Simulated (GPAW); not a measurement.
# KTiS2 (R-3m): the Ti L₃ absorption edge

Aim: the near-edge shape at the Ti L₃ edge of KTiS2 (R-3m), and what the core hole does to it.

Main program and level: GPAW 26.7.0; X-ray absorption from dipole matrix elements to empty bands, plane-wave PAW LDA.

**1. The structure**

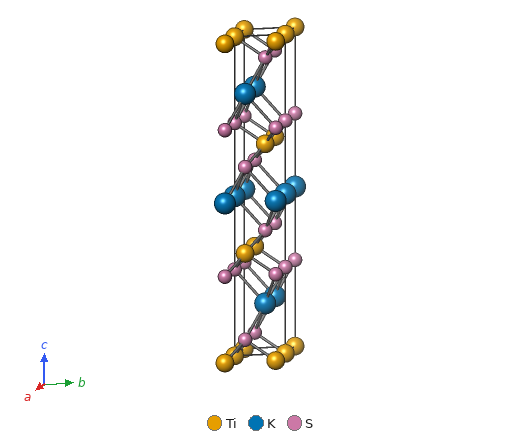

The starting structure, seen slightly off an axis (titanium orange, potassium blue, sulfur pink). 2×1×1 cells are drawn. This picture shows the conventional cell, with its axes. Bonds to atoms that aren't drawn are left out. Some periodic images of atoms are drawn too.

**2. Ground state of the crystal**

The ground state comes first: it tells whether the system has a gap, which decides how the excited electron is treated.

Contents of scf.py:

```python
import numpy as np
from ase import Atoms
from ase.parallel import parprint, paropen
from gpaw import GPAW, PW, FermiDirac, Mixer, MixerDif, setup_paths
from gpaw.test import gen
setup_paths.insert(0, '.')
gen('Ti', name='nch2p', xcname='LDA', corehole=(2, 1, 0), write_xml=True)
from gpaw.mpi import world
world.barrier()

atoms = Atoms('TiKS2',
    cell=[[1.83127795, 1.05728882, 7.29687015],
     [-1.83127795, 1.05728882, 7.29687015],
     [0, -2.11457764, 7.29687015]],
    scaled_positions=[[0, 0, 0],
     [0.5, 0.5, 0.5],
     [0.270526, 0.270526, 0.270526],
     [0.729474, 0.729474, 0.729474]],
    pbc=True)
atoms.calc = calc = GPAW(legacy_gpaw=True, mode=PW(430, force_complex_dtype=True), xc='LDA', setups={0: 'nch2p'},
    kpts={'size': (8, 8, 8), 'gamma': True}, occupations=FermiDirac(0.05),
    charge=0, mixer=Mixer(0.1, 5, 50), maxiter=150,
    convergence={'density': 0.0001, 'eigenstates': 1e-6}, txt='scf.txt')
energy = atoms.get_potential_energy() + calc.get_reference_energy()
ef = calc.get_fermi_level()
out = dict(energy=energy, fermi=ef, forces=atoms.get_forces().tolist())
parprint(f'all-electron energy {energy:.4f} eV, Fermi level {ef:.4f} eV')
ev = np.array([[calc.get_eigenvalues(k, s) for k in range(len(calc.get_ibz_k_points()))] for s in range(calc.get_number_of_spins())])
out['homo'], out['lumo'], out['counts'] = ev[ev < ef].max(), ev[ev > ef].min(), sorted(set((ev < ef).sum((0, 2)).tolist()))
out['filled'] = (ev[:, 0] < ef).sum(1).tolist()
import json
with paropen('out.json', 'w') as f:
    json.dump(out, f)
```

Started as:

```sh
> OMP_NUM_THREADS=1 mpirun -n 4 gpaw python scf.py
```

Numbers of over 12 decimals in the logs are rounded to 6 here.

The log of the run:

```text
Input parameters:
  convergence: {density: 0.0001,
                eigenstates: 1e-06}
  kpts: {gamma: True,
         size: (8, 8, 8)}
  maxiter: 150
  mixer: {backend: pulay,
          beta: 0.1,
          method: separate,
          nmaxold: 5,
          weight: 50}
  mode: {ecut: 430.0,
         force_complex_dtype: True,
         name: pw}
  occupations: {fixmagmom: False,
                name: fermi-dirac,
                width: 0.05}
  setups: {0: nch2p}

Initialize ...

[... PAW data sets ...]

Reference energy: -61163.786925  # eV

Spin-paired calculation

[... convergence settings ...]
Symmetries present (total): 4
  [... symmetry matrices ...]

512 k-points: 8 x 8 x 8 Monkhorst-Pack grid + [1/16,1/16,1/16]
150 k-points in the irreducible part of the Brillouin zone
       k-points in crystal coordinates                weights
   0:     0.00000000    0.00000000    0.00000000          1/512
   1:     0.00000000    0.00000000    0.12500000          2/512
   2:     0.00000000    0.00000000    0.25000000          2/512
   3:     0.00000000    0.00000000    0.37500000          2/512
   4:     0.00000000    0.00000000    0.50000000          1/512
   5:     0.12500000   -0.12500000    0.00000000          2/512
   6:     0.12500000   -0.12500000    0.12500000          4/512
   7:     0.12500000   -0.12500000    0.25000000          4/512
   8:     0.12500000   -0.12500000    0.37500000          4/512
   9:     0.12500000   -0.12500000    0.50000000          2/512
          ...
 149:     0.50000000    0.50000000    0.50000000          1/512

Wave functions: Plane wave expansion
  Cutoff energy: 430.000 eV
  Number of coefficients (min, max): 1701, 1734
  Pulay-stress correction: 0.000000 eV/Ang^3 (de/decut=0.000000)
  Using FFTW library
  Wavefunction extrapolation:
    Improved wavefunction reuse through dual PAW basis

Occupation numbers: Fermi-Dirac:
  width: 0.0500  # eV

Eigensolver
   Davidson(niter=2)

Densities:
  Coarse grid: 40*40*40 grid
  Fine grid: 80*80*80 grid
  Total Charge: 0.000000

Density mixing:
  Method: separate
  Backend: pulay
  Linear mixing parameter: 0.1
  old densities: 5
  Width of damping distribution: 1.1
  Damping of long wavelength oscillations: 50

[... Hamiltonian set-up ...]
Number of atoms: 4
Number of atomic orbitals: 26
Number of bands in calculation: 24
Number of valence electrons: 33
Bands to converge: occupied

... initialized

Initializing position-dependent things.

Density initialized from atomic densities
Creating initial wave functions:
  24 bands from LCAO basis set

       S

       K

       S

       Ti

Atomic positions and initial magnetic moments

Positions:
   0 Ti     0.000000    0.000000    0.000000    ( 0.0000,  0.0000,  0.0000)
   1 K      0.000000    0.000000   10.945305    ( 0.0000,  0.0000,  0.0000)
   2 S      0.000000    0.000000    5.921979    ( 0.0000,  0.0000,  0.0000)
   3 S     -0.000000   -0.000000   15.968631    ( 0.0000,  0.0000,  0.0000)

Unit cell:
           periodic     x           y           z      points  spacing
  1. axis:    yes    1.831278    1.057289    7.296870    40     0.0785
  2. axis:    yes   -1.831278    1.057289    7.296870    40     0.0785
  3. axis:    yes    0.000000   -2.114578    7.296870    40     0.0785

  Lengths:   7.597088   7.597088   7.597088
  Angles:   27.897038  27.897038  27.897038

Effective grid spacing dv^(1/3) = 0.1098

iter:   1   -24.557108
iter:   2   -24.210033   -1.06  -1.22
iter:   3   -23.864269   -1.55  -1.32
iter:   4   -23.855829   -2.56  -1.53
iter:   5   -23.815619   -2.23  -1.55
iter:   6   -23.811731   -2.91  -1.79
iter:   7   -23.811496c  -3.74  -2.58
iter:   8   -23.810758c  -3.85  -2.65
iter:   9   -23.810568c  -4.77  -3.07
iter:  10   -23.810565c  -5.76  -3.44
iter:  11   -23.810566c  -5.60  -3.51
iter:  12   -23.810558c  -6.14c -3.93
iter:  13   -23.810558c  -7.47c -4.14c

Converged after 13 iterations.

Dipole moment: (-0.000000, -0.000000, -0.000000) |e|*Ang

Energy contributions relative to reference atoms: (reference = -61163.786925)

Kinetic:        +10.463568
Potential:      -11.515942
External:        +0.000000
XC:             -22.152824
Entropy (-ST):   -0.030830
Local:           -0.589944
SIC:             +0.000000
--------------------------
Free energy:    -23.825973
Extrapolated:   -23.810558

Showing only first 2 kpts
 Kpt  Band  Eigenvalues  Occupancy
  0    14      4.76000    2.00000
  0    15      4.76000    2.00000
  0    16      6.11613    1.31751
  0    17      6.11613    1.31747

  1    14      4.17093    2.00000
  1    15      4.39018    2.00000
  1    16      6.16865    0.80614
  1    17      6.44707    0.00514

Fermi level: 6.14901

No gap
No difference between direct/indirect transitions

Forces in eV/Ang:
  0 Ti    0.00000    0.00000    0.00000
  1 K     0.00000    0.00000    0.00000
  2 S     0.00000   -0.00000    0.17609
  3 S     0.00000    0.00000   -0.17609
Scalar-relativistic atomic LDA calculation for Ti (Titanium, Z=22)
Core hole in 2p state (2p occupation: 6.0)
600 radial gridpoints.
|------------------------------------------------|
|------------------------------------------------|
[... the atom generator's iteration count ...]

Energy contributions:
-------------------------
Kinetic:     +858.169401
XC:           -40.035523
Potential:  -1669.760805
-------------------------
Total:       -851.626927

state      eigenvalue         ekin         rmax
-----------------------------------------------
1s^2.0 :  -178.412898   235.142209        0.046
2s^2.0 :   -19.674824    40.676506        0.270
2p^6.0 :   -16.315972    39.591103        0.219
3s^2.0 :    -2.287902     8.427789        0.869
3p^6.0 :    -1.425558     7.161594        0.900
3d^2.0 :    -0.164024     3.704740        0.977
4s^2.0 :    -0.168799     0.875365        2.882
4p^0.0 :    -0.056429     0.465286        3.811
-----------------------------------------------
(units: Bohr and Hartree)

Generating PAW setup
Kinetic energy of the core from tauc = 793.509929
Cutoffs:
rc(s)=2.400
rc(p)=2.000
rc(d)=2.000
rc(vbar)=1.800
rc(comp)=2.300
rc(nct)=2.400

Kinetic energy of the core states: 789.184048
Charge: 0.0
Core electrons: 10.0
Valence electrons: 12.0
Pseudo-core charge: 0.000001
Shape function alpha=1.890
Pseudo-electron charge 6.382666
state    eigenvalue         norm
--------------------------------
3s(2) :    -2.287902     0.302066
4s(2) :    -0.168799     0.990650
3p(6) :    -1.425558     0.436626
4p(0) :    -0.056429     0.981035
3d(2) :    -0.164024     0.588737
*d    :     0.835976
--------------------------------

Diagonalizing with gridspacing h=0.050

state   all-electron     PAW
-------------------------------
3s:      -2.287902    -2.288205
3p:      -1.425558    -1.426242
3d:      -0.164024    -0.164519
*f:                    0.065395
-------------------------------
all-electron energy -61187.5975 eV, Fermi level 6.1490 eV
```

Wall time 86 s (4 MPI ranks of Arm Neoverse V2, shared host); peak memory 0.27 GiB.

The mesh shows no gap, so the system is treated as a metal and the core electron is put at the Fermi level (neutral cell).

**3. Spectrum without a core hole, Ti atom 1**

This cheap baseline ignores the attraction of the hole: it shows the absorber's empty states as they are in the ground state. The data set with a hole of occupation 0 only carries the core orbital.

The absorber has 6 S at 2.52 Å (octahedral, site symmetry -3m).

Contents of xas.py:

```python
import numpy as np
from ase import Atoms
from ase.parallel import parprint, paropen
from gpaw import GPAW, PW, FermiDirac, Mixer, MixerDif, setup_paths
from gpaw.test import gen
setup_paths.insert(0, '.')
gen('Ti', name='nch2p', xcname='LDA', corehole=(2, 1, 0), write_xml=True)
from gpaw.mpi import world
world.barrier()

atoms = Atoms('TiKS2',
    cell=[[1.83127795, 1.05728882, 7.29687015],
     [-1.83127795, 1.05728882, 7.29687015],
     [0, -2.11457764, 7.29687015]],
    scaled_positions=[[0, 0, 0],
     [0.5, 0.5, 0.5],
     [0.270526, 0.270526, 0.270526],
     [0.729474, 0.729474, 0.729474]],
    pbc=True)
atoms.calc = calc = GPAW(legacy_gpaw=True, mode=PW(430, force_complex_dtype=True), xc='LDA', setups={0: 'nch2p'},
    kpts={'size': (11, 11, 11), 'gamma': True}, occupations=FermiDirac(0.1),
    charge=0, mixer=Mixer(0.1, 5, 50), maxiter=150,
    convergence={'density': 0.0001, 'eigenstates': 1e-6}, txt='scf.txt')
energy = atoms.get_potential_energy() + calc.get_reference_energy()
ef = calc.get_fermi_level()
out = dict(energy=energy, fermi=ef, forces=atoms.get_forces().tolist())
parprint(f'all-electron energy {energy:.4f} eV, Fermi level {ef:.4f} eV')
ev = np.array([[calc.get_eigenvalues(k, s) for k in range(len(calc.get_ibz_k_points()))] for s in range(calc.get_number_of_spins())])
out['homo'], out['lumo'], out['counts'] = ev[ev < ef].max(), ev[ev > ef].min(), sorted(set((ev < ef).sum((0, 2)).tolist()))
out['filled'] = (ev[:, 0] < ef).sum(1).tolist()

from ase.units import Ha
from gpaw.xas import dipole_matrix_elements
nb = int(calc.get_number_of_electrons() / 2) + 59
top, nb = nb, nb + 8 + nb // 12
nscf = calc.fixed_density(kpts={'size': (6, 6, 6), 'gamma': True}, nbands=nb,
    convergence={'bands': top, 'eigenstates': 1e-5}, maxiter=60, txt='nscf.txt')
cell = atoms.cell.array
ops = [cell.T @ U.T @ np.linalg.inv(cell.T) for U in nscf.wfs.kd.symmetry.op_scc]
E = np.arange(-25, 34, 0.1)
fwhm = np.interp(E, [4, 25], [0.9, 3.5])
Y, X, zero, highest = 0, 0, 1e9, 1e9
for spin in range(nscf.get_number_of_spins()):
    wfs = nscf.wfs
    A = dipole_matrix_elements(wfs.setups[0])
    eps = np.zeros((wfs.kd.nibzkpts, nb))
    d = np.zeros((3, A.shape[1], wfs.kd.nibzkpts, nb), complex)
    for kpt in wfs.kpt_u:
        if kpt.s == spin and 0 in kpt.P_ani:
            eps[kpt.k] = kpt.eps_n * Ha
            d[:, :, kpt.k] = (kpt.weight * wfs.nspins / 2) ** 0.5 * np.inner(A, kpt.P_ani[0])
    world.sum(eps)
    world.sum(d)
    T = np.einsum('amkn,bmkn->abkn', d, d.conj()).real
    T = sum(np.einsum('ai,ijkn,bj->abkn', R, T, R) for R in ops) / len(ops)
    empty = eps > ef
    zero, highest = min(zero, eps[empty].min()), min(highest, eps[:, top - 1].min())
    lines = [(eps, T, empty)] if spin == 0 else lines + [(eps, T, empty)]
for eps, T, empty in lines:
    f = np.einsum('aakn->akn', T).reshape(3, -1)
    x = eps.ravel() - zero
    w = np.interp(x, E, fwhm) / 2.35482
    g = np.exp(-0.5 * ((E[:, None] - x) / w) ** 2) / (w * (2 * np.pi) ** 0.5)
    Y = Y + (f * empty.ravel()) @ g.T
    X = X + (f * ~empty.ravel()) @ g.T
out.update(E=E.round(2).tolist(), xas=Y.tolist(), xes=X.tolist(), zero=zero, valid=highest - zero, nk=len(eps), nb=nb)
for i in range(0, len(E), 10):
    parprint(f'{E[i]:7.2f}', *(f'{v:10.3e}' for v in Y[:, i]))
import json
with paropen('out.json', 'w') as f:
    json.dump(out, f)
```

Started as:

```sh
> OMP_NUM_THREADS=1 mpirun -n 4 gpaw python xas.py
```

The log of the run:

```text
Input parameters:
  convergence: {density: 0.0001,
                eigenstates: 1e-06}
  kpts: {gamma: True,
         size: (11, 11, 11)}
  maxiter: 150
  mixer: {backend: pulay,
          beta: 0.1,
          method: separate,
          nmaxold: 5,
          weight: 50}
  mode: {ecut: 430.0,
         force_complex_dtype: True,
         name: pw}
  occupations: {fixmagmom: False,
                name: fermi-dirac,
[...]
*d    :     0.835976
--------------------------------

Diagonalizing with gridspacing h=0.050

state   all-electron     PAW
-------------------------------
3s:      -2.287902    -2.288205
3p:      -1.425558    -1.426242
3d:      -0.164024    -0.164519
*f:                    0.065395
-------------------------------
all-electron energy -61187.6048 eV, Fermi level 6.1528 eV
[...]
32.00  2.664e-04  2.664e-04  2.482e-04
  33.00  2.565e-04  2.565e-04  2.233e-04
[key lines of the parts left out:]
Converged after 13 iterations.
Dipole moment: (0.000000, -0.000000, -0.000000) |e|*Ang
Free energy:    -23.866613
Fermi level: 6.15283
```

Run time: 4.7 min. Hardware: 4 MPI ranks; peak memory 0.51 GiB.

The Ti L₃ spectrum, Ti atom 1, no core hole (energy from the lowest empty level; intensity scaled to a mean of 1 over the first 20 eV; polarised curves are means over the symmetry-equivalent atoms):

| E (eV) | isotropic | ε ⊥ c | ε ∥ c |
| --- | --- | --- | --- |
| -2.0 | 0.00 | 0.00 | 0.00 |
| -0.5 | 0.54 | 0.49 | 0.66 |
| 1.0 | 5.79 | 6.14 | 5.08 |
| 2.5 | 4.00 | 3.74 | 4.53 |
| 4.0 | 0.29 | 0.34 | 0.21 |
| 5.5 | 0.30 | 0.32 | 0.25 |
| 7.0 | 0.52 | 0.52 | 0.51 |
| 8.5 | 0.67 | 0.67 | 0.67 |
| 10.0 | 0.60 | 0.58 | 0.63 |
| 11.5 | 0.36 | 0.36 | 0.36 |
| 13.0 | 0.26 | 0.26 | 0.26 |
| 14.5 | 0.28 | 0.29 | 0.26 |
| 16.0 | 0.32 | 0.33 | 0.29 |
| 17.5 | 0.34 | 0.34 | 0.36 |
| 19.0 | 0.36 | 0.34 | 0.41 |
| 20.5 | 0.35 | 0.33 | 0.38 |
| 22.0 | 0.31 | 0.31 | 0.32 |
| 23.5 | 0.36 | 0.37 | 0.35 |
| 25.0 | 0.41 | 0.43 | 0.37 |
| 26.5 | 0.40 | 0.41 | 0.38 |
| 28.0 | 0.38 | 0.37 | 0.39 |
| 29.5 | 0.39 | 0.38 | 0.41 |
| 31.0 | 0.38 | 0.38 | 0.38 |

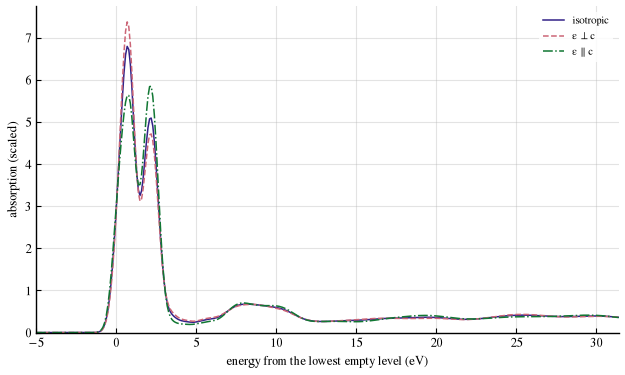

The Ti L₃ edge, Ti atom 1, no core hole: main maxima at 0.7, 2.2 and 8.2 eV.

Main maxima below 30 eV (height): 0.7 eV (6.79), 2.2 eV (5.09) and 8.2 eV (0.68). At an L edge the dipole rule selects empty d (and weakly s) states on the absorber, and the strong line at the onset measures the empty part of its d band. 2p–3d multiplets, which reshape such L edges, aren't in a one-electron spectrum.

The same matrix elements for filled bands give the Ti L₃ emission of Ti atom 1 (ground-state approximation; energy from the lowest empty level, largest value 1):

| E (eV) | emission |
| --- | --- |
| -24.0 | 0.00 |
| -22.5 | 0.00 |
| -21.0 | 0.00 |
| -19.5 | 0.00 |
| -18.0 | 0.00 |
| -16.5 | 0.00 |
| -15.0 | 0.00 |
| -13.5 | 0.01 |
| -12.0 | 0.01 |
| -10.5 | 0.00 |
| -9.0 | 0.00 |
| -7.5 | 0.00 |
| -6.0 | 0.02 |
| -4.5 | 0.33 |
| -3.0 | 0.66 |
| -1.5 | 0.04 |
| 0.0 | 0.87 |
| 1.5 | 0.00 |
| 3.0 | 0.00 |

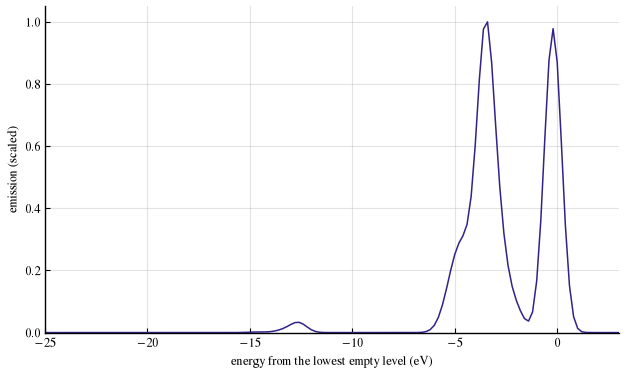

X-ray emission from the filled bands.

Emission maxima: -3.4 eV (1.00) and -0.2 eV (0.98).

**4. Supercell without a hole, the energy reference**

The photon energy needs a difference of total energies, so the cell and mesh of the coming hole run are first run without a hole.

Changes to scf.py since step 2:

```diff
@@ -10,13 +10,25 @@
 
-atoms = Atoms('TiKS2',
-    cell=[[1.83127795, 1.05728882, 7.29687015],
-     [-1.83127795, 1.05728882, 7.29687015],
-     [0, -2.11457764, 7.29687015]],
+atoms = Atoms('Ti4K4S8',
+    cell=[[-3.6625559, 6.34373291, 0],
+     [3.6625559, 6.34373291, 0],
+     [3.6625559, 2.11457764, -7.29687015]],
     scaled_positions=[[0, 0, 0],
+     [0.5, 0, 0],
+     [0, 0.5, 0],
+     [0.5, 0.5, 0],
+     [0.5, 0, 0.5],
+     [0, 0, 0.5],
      [0.5, 0.5, 0.5],
-     [0.270526, 0.270526, 0.270526],
-     [0.729474, 0.729474, 0.729474]],
+     [0, 0.5, 0.5],
+     [0.729474, 0.541052, 0.188422],
+     [0.229474, 0.541052, 0.188422],
+     [0.729474, 0.041052, 0.188422],
+     [0.229474, 0.041052, 0.188422],
+     [0.270526, 0.458948, 0.811578],
+     [0.770526, 0.458948, 0.811578],
+     [0.270526, 0.958948, 0.811578],
+     [0.770526, 0.958948, 0.811578]],
     pbc=True)
 atoms.calc = calc = GPAW(legacy_gpaw=True, mode=PW(430, force_complex_dtype=True), xc='LDA', setups={0: 'nch2p'},
-    kpts={'size': (8, 8, 8), 'gamma': True}, occupations=FermiDirac(0.05),
+    kpts={'size': (3, 3, 3), 'gamma': True}, occupations=FermiDirac(0.1),
     charge=0, mixer=Mixer(0.1, 5, 50), maxiter=150,
```

Started as:

```sh
> OMP_NUM_THREADS=1 mpirun -n 4 gpaw python scf.py
```

The log of the run:

```text
Input parameters:
  convergence: {density: 0.0001,
                eigenstates: 1e-06}
  kpts: {gamma: True,
         size: (3, 3, 3)}
  maxiter: 150
  mixer: {backend: pulay,
          beta: 0.1,
          method: separate,
          nmaxold: 5,
          weight: 50}
  mode: {ecut: 430.0,
         force_complex_dtype: True,
         name: pw}
  occupations: {fixmagmom: False,
                name: fermi-dirac,
[...]
warnings.warn('Using symmetrized grid: ({},{},{}).\n'.format(*N_c))
<dir> UserWarning: Using symmetrized grid: (42,42,42).

  warnings.warn('Using symmetrized grid: ({},{},{}).\n'.format(*N_c))
<dir> UserWarning: Using symmetrized grid: (42,42,42).

  warnings.warn('Using symmetrized grid: ({},{},{}).\n'.format(*N_c))
<dir> UserWarning: Using symmetrized grid: (42,42,42).

  warnings.warn('Using symmetrized grid: ({},{},{}).\n'.format(*N_c))
all-electron energy -244750.4350 eV, Fermi level 6.1696 eV
[key lines of the parts left out:]
Converged after 15 iterations.
Dipole moment: (-0.000000, -0.000000, 0.000000) |e|*Ang
Free energy:    -95.483705
Fermi level: 6.16962
```

Elapsed: 53 s, on 4 MPI ranks; peak memory 0.33 GiB; 3.5 min of CPU time.

Reference energy: -244750.435 eV with the cores included.

(Part 1 of 3 ends here.)

[Banner, clock and machine lines of the logs are left out without a mark of their own.]

[Logs are printed without paths, hosts, clocks, repeated set-up lines and the standing remarks that a program may print on its own settings, such as how far it seeks lower states.]

[Hosts, paths, dates, database ids (printed as entryN), source tags and the programs' standing remarks are cut or masked in the printed files.]

[Lists of maxima count a maximum above −3 eV only where it reaches 4 % of the highest in the window and stands out from its surroundings by 2 % of it (1.5 % where it reaches 55 %); shoulders and weaker maxima are passed over, and of the rest the first, up to two pre-edge ones and the few strongest are named.]
